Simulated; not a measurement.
## Geometry relaxation of SiNH₆O (charge −1)

SiNH₆O, charge −1, computed with RKS PBE0-D4/def2-TZVPD.

Figures and captions count atoms from 1; the log counts them from 0 in places.

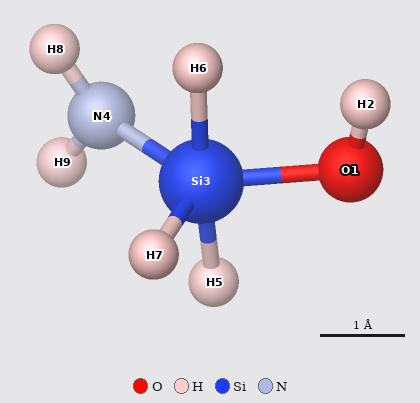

Figure 1. The structure as given in the input (ball-and-stick view, seen at a tilt; atoms are numbered from 1 in the order of the input). Bond lengths as drawn: H–N 1.02 Å, H–O 0.97 Å, H–Si 1.55 to 1.62 Å, N–Si 1.81 Å and O–Si 1.78 Å.

**Input**
```yaml
crystal:
  periodic: [false, false, false]
  atoms:
    - {symbol: O, position_ang: [0.542898, 0.320969, -1.844246]}
    - {symbol: H, position_ang: [-0.213944, 0.852685, -2.151742]}
    - {symbol: Si, position_ang: [0.334535, 0.258574, -0.075128]}
    - {symbol: N, position_ang: [-0.608499, -0.932108, 0.904463]}
    - {symbol: H, position_ang: [1.586096, -0.702591, -0.019474]}
    - {symbol: H, position_ang: [-1.039529, 1.096918, -0.264165]}
    - {symbol: H, position_ang: [1.026300, 1.414642, 0.691235]}
    - {symbol: H, position_ang: [-1.509457, -0.665758, 1.307025]}
    - {symbol: H, position_ang: [-0.118301, -1.643331, 1.452031]}
basis:
  gaussian: {orbitals: def2-TZVPD}
total_charge: -1
hamiltonian: {xc: pbe0, dispersion: d4}
relax: {f_tol: 0.005, max_steps: 200}
```

Launch command:
```bash
dft run in.yaml --threads 4 --pin off --events-out ev --progress --plain --max-ram 9574MiB
```

**The program's output**
```
Functional definition: PBE0
  name "PBE0"
  cite "Adamo & Barone, J. Chem. Phys. 110, 6158 (1999) doi:10.1063/1.478522"
  cite "Perdew, Burke & Ernzerhof, Phys. Rev. Lett. 77, 3865 (1996) doi:10.1103/PhysRevLett.77.3865"
  parent pbe
  parameter a = 0.25
  parameter kappa = 0.804
  parameter beta = 0.06672455060314922
  exchange = (1 - a)*pbe_x(kappa = kappa, mu = beta*pi^2/3) + a*exact_x
  correlation = pbe_c(beta = beta)
965 factors; their error is unknown
mean field evaluation 1: about -11505.6610 eV, gradient 3.9e1 eV
mean field evaluation 2: about -11501.5052 eV, gradient 5.9e1 eV
mean field evaluation 4: about -11508.4808 eV, gradient 1.4e0 eV
mean field evaluation 8: about -11508.4975 eV, gradient 2.5e-2 eV
mean field -11508.49746306 eV, -422.9294810277 hartree, gradient 1.7e-5 eV, S^2 0.000000; 0 other end points of the search recorded, 0 dependent functions left out
the calculation of the forces begins
reference -11508.49750371 eV, -422.9294825216 hartree; 18, 18 occupied and 156, 156 virtual orbitals, 965 factors
relax step   1: F+E_penalty+E_count = -11508.63390633 eV  Δ(F+E_penalty+E_count) = +0.000e0 eV  max|allowed force component| = 7.987e-1 eV/Å  Δτ_max = 0.0000 Å  (26 SCF iters, accepted)
these checks for a lower state are left out or cut short: starts, cluster_reference, orbital_swaps, neighbouring_geometries, increment
965 factors; their error is unknown
mean field evaluation 16: about -11508.5205 eV, gradient 2.3e0 eV
mean field -11508.54343955 eV, -422.9311706326 hartree, gradient 1.5e-5 eV, S^2 0.000000; 0 other end points of the search recorded, 0 dependent functions left out
the calculation of the forces begins
reference -11508.54348000 eV, -422.9311721189 hartree; 18, 18 occupied and 156, 156 virtual orbitals, 965 factors
relax step   2: F+E_penalty+E_count = -11508.68065587 eV  Δ(F+E_penalty+E_count) = -4.675e-2 eV  max|allowed force component| = 6.170e-1 eV/Å  Δτ_max = 0.0279 Å  (32 SCF iters, accepted)
these checks for a lower state are left out or cut short: starts, cluster_reference, orbital_swaps, neighbouring_geometries, increment
965 factors; their error is unknown
mean field -11508.55935964 eV, -422.9317556852 hartree, gradient 1.5e-5 eV, S^2 0.000000; 0 other end points of the search recorded, 0 dependent functions left out
the calculation of the forces begins
reference -11508.55939989 eV, -422.9317571643 hartree; 18, 18 occupied and 156, 156 virtual orbitals, 965 factors
relax step   3: F+E_penalty+E_count = -11508.69760765 eV  Δ(F+E_penalty+E_count) = -1.695e-2 eV  max|allowed force component| = 9.815e-2 eV/Å  Δτ_max = 0.0352 Å  (31 SCF iters, accepted)
these checks for a lower state are left out or cut short: starts, cluster_reference, orbital_swaps, neighbouring_geometries, increment
965 factors; their error is unknown
mean field evaluation 32: about -11508.5606 eV, gradient 2.9e-1 eV
mean field -11508.56069569 eV, -422.9318047840 hartree, gradient 1.5e-5 eV, S^2 0.000000; 0 other end points of the search recorded, 0 dependent functions left out
the calculation of the forces begins
reference -11508.56073599 eV, -422.9318062652 hartree; 18, 18 occupied and 156, 156 virtual orbitals, 965 factors
relax step   4: F+E_penalty+E_count = -11508.69923301 eV  Δ(F+E_penalty+E_count) = -1.625e-3 eV  max|allowed force component| = 7.597e-2 eV/Å  Δτ_max = 0.0281 Å  (32 SCF iters, accepted)
these checks for a lower state are left out or cut short: starts, cluster_reference, orbital_swaps, neighbouring_geometries, increment
965 factors; their error is unknown
mean field -11508.56155532 eV, -422.9318363749 hartree, gradient 1.5e-5 eV, S^2 0.000000; 0 other end points of the search recorded, 0 dependent functions left out
the calculation of the forces begins
reference -11508.56159562 eV, -422.9318378557 hartree; 18, 18 occupied and 156, 156 virtual orbitals, 965 factors
relax step   5: F+E_penalty+E_count = -11508.70014317 eV  Δ(F+E_penalty+E_count) = -9.102e-4 eV  max|allowed force component| = 4.608e-2 eV/Å  Δτ_max = 0.0095 Å  (32 SCF iters, accepted)
these checks for a lower state are left out or cut short: starts, cluster_reference, orbital_swaps, neighbouring_geometries, increment
965 factors; their error is unknown
mean field -11508.56115261 eV, -422.9318215756 hartree, gradient 1.5e-5 eV, S^2 0.000000; 0 other end points of the search recorded, 0 dependent functions left out
the calculation of the forces begins
reference -11508.56119288 eV, -422.9318230555 hartree; 18, 18 occupied and 156, 156 virtual orbitals, 965 factors
relax step   6: F+E_penalty+E_count = -11508.69986781 eV  Δ(F+E_penalty+E_count) = +2.754e-4 eV  max|allowed force component| = 4.580e-2 eV/Å  Δτ_max = 0.0304 Å  (31 SCF iters, rejected (line search))
these checks for a lower state are left out or cut short: starts, cluster_reference, orbital_swaps, neighbouring_geometries, increment
965 factors; their error is unknown
mean field -11508.56186530 eV, -422.9318477662 hartree, gradient 1.5e-5 eV, S^2 0.000000; 0 other end points of the search recorded, 0 dependent functions left out
the calculation of the forces begins
reference -11508.56190558 eV, -422.9318492466 hartree; 18, 18 occupied and 156, 156 virtual orbitals, 965 factors
relax step   7: F+E_penalty+E_count = -11508.70055224 eV  Δ(F+E_penalty+E_count) = -4.091e-4 eV  max|allowed force component| = 1.242e-2 eV/Å  Δτ_max = 0.0143 Å  (32 SCF iters, accepted)
these checks for a lower state are left out or cut short: starts, cluster_reference, orbital_swaps, neighbouring_geometries, increment
965 factors; their error is unknown
mean field evaluation 64: about -11508.5619 eV, gradient 1.5e-5 eV
mean field -11508.56185630 eV, -422.9318474356 hartree, gradient 1.5e-5 eV, S^2 0.000000; 0 other end points of the search recorded, 0 dependent functions left out
the calculation of the forces begins
reference -11508.56189658 eV, -422.9318489160 hartree; 18, 18 occupied and 156, 156 virtual orbitals, 965 factors
relax step   8: F+E_penalty+E_count = -11508.70056614 eV  Δ(F+E_penalty+E_count) = -1.390e-5 eV  max|allowed force component| = 3.264e-3 eV/Å  Δτ_max = 0.0021 Å  (33 SCF iters, accepted)
```

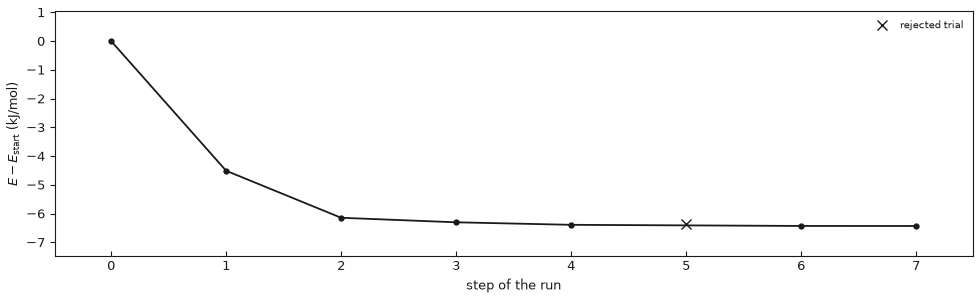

Figure 2. Progress of the relaxation, step by step (the first geometry is step 0 here and step 1 in the log).

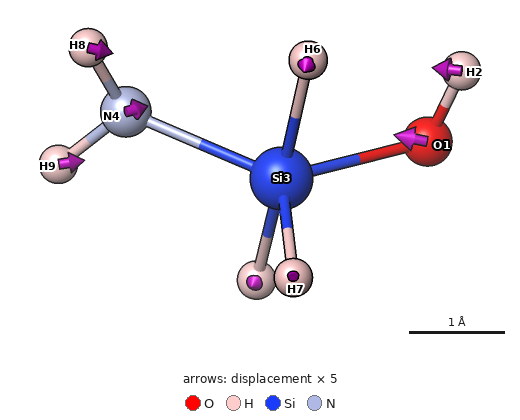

Figure 3. The starting structure with the displacements as pink arrows, magnified 5 times (ball-and-stick view, seen at a tilt). The two geometries are laid on each other by the best rigid fit. After 7 geometry steps the energy has fallen by 6.43 kJ/mol. The largest force component goes from 0.8 to 0.0033 eV/Å. The line search rejected the trial step at point 5 (counted from 0) and went back. O1 moves most after the best rigid fit: 0.075 Å. By element the largest moves are O 0.075 Å, H 0.066 Å, N 0.054 Å, Si 0.002 Å. Among the contacts that change: O1–Si3 1.782 → 1.720 Å, Si3–N4 1.807 → 1.771 Å, Si3–H7 1.550 → 1.533 Å, O1–H2 0.975 → 0.962 Å. Among the angles that change: H5–Si3–H6 172.3° → 174.9°, O1–Si3–N4 128.5° → 125.9°. (Atoms are counted from 1 in the order of the input.)

```
965 factors; their error is unknown
mean field -11508.56185630 eV, -422.9318474356 hartree, gradient 7.4e-5 eV, S^2 0.000000; 1 other end points of the search recorded, 0 dependent functions left out
the calculation of the forces begins
reference -11508.56189658 eV, -422.9318489160 hartree; 18, 18 occupied and 156, 156 virtual orbitals, 965 factors
Total energy: -11508.70060643 eV, -422.9369464088 hartree
Atom 0 at     0.510862     0.286051    -1.785701 Å, force    -0.002282     0.002370    -0.002026 eV/Å
Atom 1 at    -0.231034     0.806133    -2.107875 Å, force     0.002886    -0.002658     0.001347 eV/Å
Atom 2 at     0.334482     0.256592    -0.075050 Å, force    -0.002045     0.001290     0.003124 eV/Å
Atom 3 at    -0.603639    -0.925859     0.850931 Å, force     0.002508     0.000086     0.003264 eV/Å
Atom 4 at     1.589155    -0.681117     0.008053 Å, force    -0.000777    -0.000701    -0.000466 eV/Å
Atom 5 at    -1.023655     1.119320    -0.234934 Å, force    -0.000586     0.001157    -0.001172 eV/Å
Atom 6 at     1.019286     1.400566     0.682192 Å, force    -0.000595    -0.001883    -0.000503 eV/Å
Atom 7 at    -1.482171    -0.645682     1.261273 Å, force     0.001240     0.000233    -0.002190 eV/Å
Atom 8 at    -0.113188    -1.616003     1.401110 Å, force    -0.000349     0.000106    -0.001377 eV/Å
Dipole moment:    -0.347930    -0.160326     0.132804 e Å
```

**Trajectory as extended XYZ (Å, eV, eV/Å), 8 frames, from step=1 to step=8**
```
9
Properties=species:S:1:pos:R:3:forces:R:3 step=1 energy=-11508.63391
O     0.5429    0.3210   -1.8442   -0.6206   0.2972   0.7987
H    -0.2139    0.8527   -2.1517    0.5001  -0.3518   0.2118
Si    0.3345    0.2586   -0.0751   -0.1084  -0.2430  -0.4700
N    -0.6085   -0.9321    0.9045    0.1191   0.1611   0.0529
H     1.5861   -0.7026   -0.0195   -0.2130   0.1539   0.0042
H    -1.0395    1.0969   -0.2642    0.1895  -0.1203   0.0448
H     1.0263    1.4146    0.6912   -0.1268  -0.2047  -0.1453
H    -1.5095   -0.6658    1.3070    0.5203  -0.1206  -0.2044
H    -0.1183   -1.6433    1.4520   -0.2602   0.4281  -0.2928
9
Properties=species:S:1:pos:R:3:forces:R:3 step=2 energy=-11508.68066
O     0.5386    0.3166   -1.8238   -0.2499   0.0750   0.6170
H    -0.2094    0.8439   -2.1299    0.1346  -0.0920   0.0235
Si    0.3299    0.2554   -0.0764   -0.0545  -0.2083  -0.4228
N    -0.6069   -0.9308    0.8827    0.0968   0.1361  -0.0661
H     1.5673   -0.6978   -0.0149    0.0053   0.0281   0.0145
H    -1.0313    1.0850   -0.2548    0.0131   0.0173  -0.0054
H     1.0130    1.4010    0.6830   -0.0195  -0.0401  -0.0228
H    -1.4876   -0.6526    1.2977    0.1200  -0.0188  -0.0600
H    -0.1136   -1.6206    1.4364   -0.0461   0.1028  -0.0780
9
Properties=species:S:1:pos:R:3:forces:R:3 step=3 energy=-11508.69761
O     0.5225    0.3069   -1.7941    0.0164  -0.0608   0.0609
H    -0.2203    0.8329   -2.1023   -0.0169   0.0122  -0.0408
Si    0.3291    0.2477   -0.0803    0.0307  -0.0049  -0.0665
N    -0.6054   -0.9288    0.8642    0.0230   0.0206  -0.0523
H     1.5775   -0.6884   -0.0064    0.0351  -0.0472   0.0124
H    -1.0225    1.0928   -0.2612   -0.0981   0.0550   0.0472
H     1.0103    1.3894    0.6775    0.0066   0.0295   0.0350
H    -1.4796   -0.6438    1.2795   -0.0215   0.0162  -0.0032
H    -0.1115   -1.6086    1.4231    0.0248  -0.0208   0.0073
9
Properties=species:S:1:pos:R:3:forces:R:3 step=4 energy=-11508.69923
O     0.5239    0.2967   -1.7900   -0.0556   0.0058   0.0055
H    -0.2173    0.8195   -2.1082   -0.0173   0.0173  -0.0484
Si    0.3280    0.2523   -0.0821    0.0663  -0.0136   0.0760
N    -0.6027   -0.9263    0.8564   -0.0316  -0.0203  -0.0052
H     1.5751   -0.6914   -0.0035    0.0441  -0.0073   0.0156
H    -1.0314    1.1057   -0.2378   -0.0120   0.0135  -0.0438
H     1.0093    1.3934    0.6803    0.0137   0.0103   0.0008
H    -1.4778   -0.6432    1.2713   -0.0232   0.0090   0.0028
H    -0.1070   -1.6066    1.4135    0.0156  -0.0147  -0.0032
9
Properties=species:S:1:pos:R:3:forces:R:3 step=5 energy=-11508.70014
O     0.5181    0.2953   -1.7893   -0.0214  -0.0040  -0.0047
H    -0.2233    0.8188   -2.1070    0.0039  -0.0034  -0.0152
Si    0.3317    0.2521   -0.0801    0.0184   0.0095   0.0461
N    -0.6033   -0.9258    0.8554   -0.0100  -0.0215   0.0011
H     1.5829   -0.6899    0.0016    0.0060   0.0070  -0.0018
H    -1.0299    1.1063   -0.2418   -0.0019   0.0159  -0.0098
H     1.0128    1.3950    0.6815    0.0032  -0.0016  -0.0065
H    -1.4790   -0.6419    1.2692   -0.0032   0.0035  -0.0061
H    -0.1098   -1.6099    1.4104    0.0049  -0.0054  -0.0031
9
Properties=species:S:1:pos:R:3:forces:R:3 step=6 energy=-11508.69987 accepted=F
O     0.5053    0.2779   -1.7858    0.0002   0.0079   0.0118
H    -0.2344    0.8004   -2.1091   -0.0007  -0.0043   0.0016
Si    0.3344    0.2579   -0.0741    0.0283   0.0458   0.0406
N    -0.6053   -0.9285    0.8473    0.0168   0.0289  -0.0133
H     1.5910   -0.6711    0.0148    0.0171  -0.0386  -0.0113
H    -1.0145    1.1276   -0.2267   -0.0384  -0.0009  -0.0171
H     1.0252    1.4072    0.6799   -0.0244  -0.0397  -0.0157
H    -1.4846   -0.6512    1.2571   -0.0147   0.0114   0.0007
H    -0.1169   -1.6203    1.3966    0.0158  -0.0105   0.0028
9
Properties=species:S:1:pos:R:3:forces:R:3 step=7 energy=-11508.70055
O     0.5115    0.2871   -1.7862   -0.0055   0.0020  -0.0038
H    -0.2301    0.8080   -2.1077    0.0054  -0.0049   0.0003
Si    0.3339    0.2561   -0.0757    0.0055   0.0052   0.0124
N    -0.6036   -0.9264    0.8515   -0.0005   0.0029   0.0023
H     1.5881   -0.6820    0.0078    0.0013  -0.0007  -0.0023
H    -1.0241    1.1183   -0.2366   -0.0018   0.0003   0.0022
H     1.0191    1.4004    0.6819   -0.0057  -0.0076  -0.0039
H    -1.4817   -0.6458    1.2626    0.0004   0.0007  -0.0033
H    -0.1128   -1.6157    1.4025    0.0011   0.0020  -0.0040
9
Properties=species:S:1:pos:R:3:forces:R:3 step=8 energy=-11508.70057
O     0.5109    0.2861   -1.7857   -0.0023   0.0024  -0.0020
H    -0.2310    0.8061   -2.1079    0.0029  -0.0027   0.0013
Si    0.3345    0.2566   -0.0751   -0.0020   0.0013   0.0031
N    -0.6036   -0.9259    0.8509    0.0025   0.0001   0.0033
H     1.5892   -0.6811    0.0081   -0.0008  -0.0007  -0.0005
H    -1.0237    1.1193   -0.2349   -0.0006   0.0012  -0.0012
H     1.0193    1.4006    0.6822   -0.0006  -0.0019  -0.0005
H    -1.4822   -0.6457    1.2613    0.0012   0.0002  -0.0022
H    -0.1132   -1.6160    1.4011   -0.0003   0.0001  -0.0014
```

**Summary**

```json
{"quantity": "outcome", "value": "converged"}
{"quantity": "total energy", "value": "−11508.7006 eV"}
{"quantity": "mean-field energy", "value": "−11508.5619 eV"}
{"quantity": "dispersion energy", "value": "−0.1387 eV"}
{"quantity": "SCF solution under orbital rotations", "value": "stable"}
{"quantity": "largest force (length of the vector) at the end", "value": "0.004 eV/Å"}
{"quantity": "hardware", "value": "4 threads of AMD EPYC, 31 GiB of memory available, shared host"}
{"quantity": "wall time", "value": "6.5 s (CPU time 22 s)"}
{"quantity": "peak memory", "value": "0.38 GiB"}
```
